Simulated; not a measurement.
# WSi₂: single-point calculation

WSi₂ (I4/mmm, 3 atoms in the cell), computed with DFT, PBE, plane waves, PAW, spin-orbit coupling.

The structure derives from an entry of the Crystallography Open Database. Figures and captions count atoms from 1; the log counts them from 0 in places.

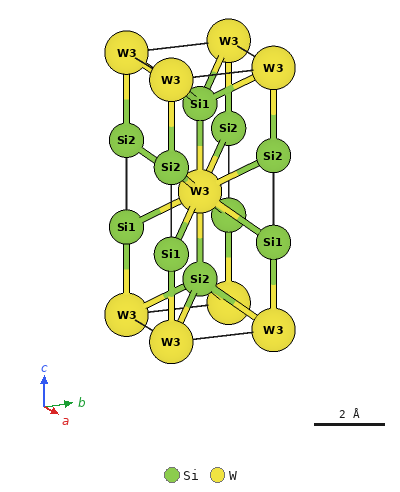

**Figure 1.** The input geometry (ball-and-stick view of the cell 2 times as large as that of the calculation, set on its symmetry axes, seen slightly off an axis; atoms are numbered from 1 in the order of the input).

**Input file**
```yaml
crystal:
  lattice:
    - [-1.6094845723, 1.6094845723, 3.9229620029]
    - [1.6094845723, -1.6094845723, 3.9229620029]
    - [1.6094845723, 1.6094845723, -3.9229620029]
  atoms:
    - { symbol: Si, position: [0.3344725105, 0.3344725105, 0.0] }
    - { symbol: Si, position: [0.6655274895, 0.6655274895, 0.0] }
    - { symbol: W, position: [0.0, 0.0, 0.0] }
basis:
  ecutwfc: 420
  ecutrho_ratio: 4
kpoints:
  mp_grid: { grid: [12, 12, 12] }
hamiltonian:
  xc: pbe
scf:
  occupations: { method: tetrahedron_uncorrected }
output:
  forces: true
  stress: true
magnetization:
  noncollinear: true
  spin_orbit: true
```

Machine: 4 threads of Arm Neoverse V1, 24 GiB of memory available, shared host.

Command:
```bash
dft run input.yaml --threads 4 --pin off --max-ram 9216MiB --backend cpu --events-out ev --progress --plain --runs-dir out
```

**Output**
```
Engine: dft, aarch64-unknown-linux-gnu
Pseudopotentials: kind: paw_fr
Pseudopotential: Si, paw_fr, valence charge 4, recommended cutoff 420 eV (normal), Si.paw#standard-fr
Pseudopotential: W, paw_fr, valence charge 14, recommended cutoff 420 eV (normal), W.paw#standard-fr
Functional definition: PBE
  parameter kappa = 0.804
  parameter beta = 0.06672455060314922
  exchange = pbe_x(kappa = kappa, mu = beta*pi^2/3)
  correlation = pbe_c(beta = beta)
non-collinear run that drives no moment, with spin-orbit: no starting moment large enough to seed its density (crystal.atoms[].spin), no starting occupations that ask for one, no magnetisation constraint and no magnetic field, so the semilocal B_xc is pinned to zero
Crystal: 3 atoms, lattice volume = 40.649 Å³
Basis set: ecut = 420 eV, 793 PW (Γ), exchange–correlation on 64×64×64 points (8 copies of the dense FFT grid, shifted against one another)
Bands: 30, of which v1, the nominal top of the filled ones, is band 22 counted from 1 (21 counted from 0)
Symmetry: 16 space group operations + 16 with time reversal
Magnetic group: BNS 139.532 (UNI 1192), of the structure as read, at distance tolerance 3.4e-5 Å
k-points: 163 of 1728
Projection manifold: j_resolved (fully-relativistic pseudo-atomic orbitals)
Non-local potential: Si, projectors of the file, l = 0: 2, l = 1: 4, l = 2: 4
Non-local potential: W, projectors of the file, l = 0: 3, l = 1: 4, l = 2: 4, l = 3: 2
PAW form: soft (Blöchl's): semilocal exchange-correlation on the pseudo side does not see the compensation charge
PAW one-centre angular grid: Si, 110 points (default); XC on 64 Gauss nodes
PAW one-centre angular grid: W, 590 points (default); XC on 64 Gauss nodes
Initial density: superposition of atomic densities (chi_scale 0.1, normalization cell, long waves kept (reshape's long-wave potential 0.00 eV rms))
Initial wavefunctions: pseudopotential atomic-orbital guess
Functional: x = pbe(κ = 0.804, μ = 0.2195149727645171), c = pbe(β = 0.06672455060314922)
SCF iter   1: F=—  HF=-11682.321198 eV  |F-HF|=—  |Δ(HF+E_count)|=         —  Δρ=4.90e-2  dr2=9.88e-1  dr2_m=0.00e0 (ungated)  ethr=3.10e-3  |M|=0.00e0 ∫|m|=0.00e0 μB  |m|>n=0.0e0 m-floor=0.0e0 τ_xc=0.0e0  β_m=0.30  ⟨swp⟩=6.0  Hψ=12939  notcnv=0
preconditioner: auto → Kerker (q_TF=auto, 2.463 Å⁻¹)  [metal: no gap  n_scr=10 (ndim 8)  ℏωp=21.8 eV  f_vac=0.000]
spin=Noncollinear: Kerker preconditioning applied to the charge; magnetization (m_x, m_y, m_z) channels mix plain (no charge-response kernel on spin).
SCF iter   2: F=—  HF=-11682.156394 eV  |F-HF|=—  |Δ(HF+E_count)|=   1.65e-1  Δρ=3.46e-2  dr2=4.13e-1  dr2_m=0.00e0 (ungated)  ethr=3.10e-3  |M|=0.00e0 ∫|m|=0.00e0 μB  |m|>n=0.0e0 m-floor=0.0e0 τ_xc=0.0e0  β_m=0.59  ⟨swp⟩=2.0  Hψ=3434  notcnv=0  defer=364
SCF iter   3: F=—  HF=-11682.059564 eV  |F-HF|=—  |Δ(HF+E_count)|=   9.68e-2  Δρ=8.83e-3  dr2=2.82e-2  dr2_m=0.00e0 (ungated)  ethr=1.88e-3  |M|=0.00e0 ∫|m|=0.00e0 μB  |m|>n=0.0e0 m-floor=0.0e0 τ_xc=0.0e0  β_m=0.80  ⟨swp⟩=2.6  Hψ=3959  notcnv=0  defer=416
SCF iter   4: F=—  HF=-11682.053945 eV  |F-HF|=—  |Δ(HF+E_count)|=   5.62e-3  Δρ=1.55e-3  dr2=1.19e-3  dr2_m=0.00e0 (ungated)  ethr=1.28e-4  |M|=0.00e0 ∫|m|=0.00e0 μB  |m|>n=0.0e0 m-floor=0.0e0 τ_xc=0.0e0  β_m=0.90  ⟨swp⟩=2.1  Hψ=3887  notcnv=0  defer=446
SCF iter   5: F=—  HF=-11682.053653 eV  |F-HF|=—  |Δ(HF+E_count)|=   2.92e-4  Δρ=1.68e-4  dr2=6.05e-6  dr2_m=0.00e0 (ungated)  ethr=5.39e-6  |M|=0.00e0 ∫|m|=0.00e0 μB  |m|>n=0.0e0 m-floor=0.0e0 τ_xc=0.0e0  β_m=0.95  ⟨swp⟩=2.7  Hψ=4231  notcnv=0  defer=446
SCF iter   6: F=—  HF=-11682.053621 eV  |F-HF|=—  |Δ(HF+E_count)|=   3.26e-5  Δρ=2.59e-5  dr2=2.49e-7  dr2_m=0.00e0 (ungated)  ethr=2.75e-8  |M|=0.00e0 ∫|m|=0.00e0 μB  |m|>n=0.0e0 m-floor=0.0e0 τ_xc=0.0e0  β_m=0.97  ⟨swp⟩=2.7  Hψ=4007  notcnv=0  defer=446
SCF iter   7: F=-11682.053621 eV  HF=-11682.053621 eV  |F-HF|=1.26e-9  |Δ(HF+E_count)|=   3.70e-8  Δρ=3.40e-6  dr2=4.91e-9  dr2_m=0.00e0 (ungated)  ethr=4.55e-10  |M|=0.00e0 ∫|m|=0.00e0 μB  |m|>n=0.0e0 m-floor=0.0e0 τ_xc=0.0e0  ⟨swp⟩=7.8  Hψ=9761  notcnv=0
SCF 1 converged in 7 iterations: F = -11682.053621 eV  dr2 = 4.91e-9
  greatest PAW one-centre occupation: 0.999 electrons in one spin orbital (limit 2), on the W atom at site 2 (counted from 0), in its partial waves of l = 0
```

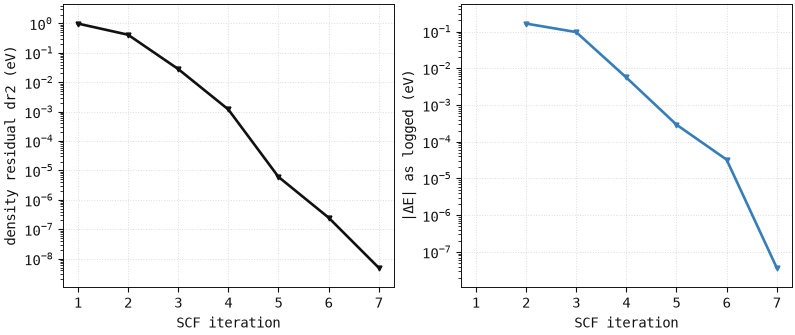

**Figure 2.** Convergence of the self-consistent field: density residual dr2 and size of the energy change against the SCF iteration. The residual falls at every step.

```
SCF converged after 7 iterations
Magnetization: |M| = 0.0000 μB,  M = (+0.0000, +0.0000, +0.0000) μB
Absolute magnetization: 0.0000 μB (∫|m|)
  site 0: m = (+0.0000, +0.0000, +0.0000) μB, |m| = 0.0000 μB  (R = 1.07 Å)
  site 1: m = (+0.0000, +0.0000, +0.0000) μB, |m| = 0.0000 μB  (R = 1.07 Å)
  site 2: m = (+0.0000, +0.0000, +0.0000) μB, |m| = 0.0000 μB  (R = 1.08 Å)
Free energy (F): -11682.053621 eV
Harris-Foulkes:  -11682.053621 eV  (|F-HF|=1.26e-9)
Internal energy: -11682.053621 eV  (E = F + TS)
E sigma→0 (E₀):  -11682.053621 eV
Fermi energy:    16.663271 eV
--- Per-component energies (eV) ---
  E_band       = -85.110800
  E_kinetic    = 541.005353
  E_local      = -949.159321  (includes V_loc(G=0)·N_el)
  E_nonlocal   = 45.789665
  E_hartree    = 372.475358
  E_xc         = -381.601100
  E_vxc        = -338.457731  (∫ρ·V_xc dr)
  E_paw        = -9608.963107  (= ΣΔE_a)
  E_vpaw       = -129.238704  (= ΣTr[D̂ρ^β])
  E_aug_tail   = -0.000067  (compensation charges beyond the density's cutoff)
  E_ewald      = -1701.600401
  E_smearing   = -0.000000  (= −TS)
  E_closure    = 0.000000  (closes the sum)
  Σ components = -11682.053621   (vs F -11682.053621, Δ=0.00e0)
--- Forces (eV/Å), atoms counted from 1 ---
  atom   1  Si     0.00000000     0.00000000     0.00015996
  atom   2  Si     0.00000000     0.00000000    -0.00015996
  atom   3  W      0.00000000     0.00000000    -0.00000000
  max |Σ_I F_I| component: 5.20e-17 eV/Å
--- Stress (GPa, compression-positive) ---
        2.030360       0.000000      -0.000000
        0.000000       2.030360       0.000000
       -0.000000       0.000000       1.826151
  P = ⅓ Tr σ = 1.9623 GPa (19.623 kbar)
--- Band table (eV; the first three rows and the last of 163) ---
  k-point 0: bands = ["-56.9801", "-56.9801", "-28.4503", "-28.4503", "-18.7348", "-18.7348", "-18.6915", "-18.6915", "2.6191", "2.6191", "9.8352", "9.8352", "12.8744", "12.8744", "13.3288", "13.3288", "13.7506", "13.7506", "13.9132", "13.9132", "17.3000", "17.3000", "19.0821", "19.0821", "19.5953", "19.5953", "19.7268", "19.7268", "19.9353", "19.9353"]
  k-point 1: bands = ["-56.9791", "-56.9791", "-28.4543", "-28.4543", "-18.7381", "-18.7381", "-18.7087", "-18.7087", "2.8426", "2.8426", "10.0357", "10.0357", "12.2761", "12.2761", "13.2434", "13.2434", "13.4197", "13.4197", "14.4471", "14.4471", "16.2489", "16.2489", "19.0193", "19.0193", "19.8293", "19.8293", "19.9860", "19.9860", "20.2288", "20.2288"]
  k-point 2: bands = ["-56.9764", "-56.9764", "-28.4654", "-28.4654", "-18.7554", "-18.7554", "-18.7462", "-18.7462", "3.4902", "3.4902", "10.5383", "10.5383", "11.5899", "11.5899", "12.2005", "12.2005", "13.5331", "13.5331", "14.5089", "14.5089", "14.9200", "14.9200", "19.0793", "19.0793", "20.1919", "20.1919", "20.2889", "20.2889", "20.7381", "20.7381"]
  k-point 162: bands = ["-56.9800", "-56.9800", "-28.4523", "-28.4523", "-18.7531", "-18.7531", "-18.6933", "-18.6933", "4.8630", "4.8630", "5.6723", "5.6723", "12.8344", "12.8344", "14.0610", "14.0610", "15.6543", "15.6543", "15.9341", "15.9341", "16.0619", "16.0619", "16.2712", "16.2712", "17.5036", "17.5036", "21.1204", "21.1204", "21.4888", "21.4888"]
```

**Summary**

- outcome: converged
- space group (tolerance 0.01 Å): I4/mmm (139)
- electrons treated: 22
- free energy: −11682.0536 eV
- Fermi energy: 16.663 eV
- net moment of the cell: 0.00 μB
- integrated absolute moment: 0.00 μB
- pressure: 1.96 GPa
- largest force (length of the vector): under 0.001 eV/Å
- wall time: 7.7 s (CPU time 29 s)
- peak memory: 0.68 GiB

**Notes**

Settings chosen away from the usual ones: scf.occupations.width = null, scf.occupations.method = "tetrahedron_uncorrected".
